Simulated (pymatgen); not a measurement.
# CaAl₂Si₂H₄O₁₀ seen with X-rays and with neutrons

Lawsonite (CaAl₂Si₂H₄O₁₀) in the orthorhombic space group Cmcm, a = 5.850 Å, b = 8.790 Å and c = 13.122 Å. Both patterns were computed from this one structure by kinematic theory, for X-rays of 0.1173 Å and neutrons of 1.494 Å (nuclear scattering alone). The axis Q = 4π sin θ/λ doesn’t depend on the wavelength, so lines of the same planes stand at the same place.

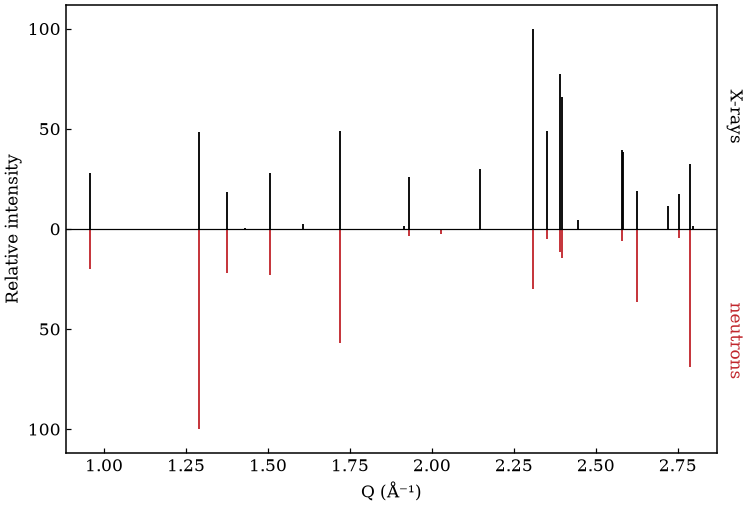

In the range that both cover, (114) (d = 2.721 Å) is the strongest line with X-rays and (110) (d = 4.870 Å) with neutrons. (110) goes from 48 % with X-rays to 100 % with neutrons. (114) goes from 100 % with X-rays to 30 % with neutrons. X-rays scatter from electrons, so Ca with 20 of them outweighs H with 1, and the atoms' scattering falls off towards high Q. Neutrons scatter from nuclei, without such a fall-off, and with scattering lengths that have nothing to do with the number of electrons: 4.7 fm for Ca, 4.1 fm for Si, 3.4 fm for Al, 5.8 fm for O and −3.7 fm for H. The negative sign of H means a phase opposite to that of the other nuclei. The X-ray pattern was computed with the atoms at rest, the neutron pattern with B factors of 1.3 to 2.4 Å². Both patterns are scaled to their strongest line in the range shown; lines under about 2 % are missing.

What the underlying runs cost (pymatgen, CaAl2Si2H4O10), all on 1 thread of Arm Neoverse N1, shared host:

| run | wall time |
| --- | --- |
| X-ray powder pattern | 2 s |
| neutron powder pattern | 1.9 s |
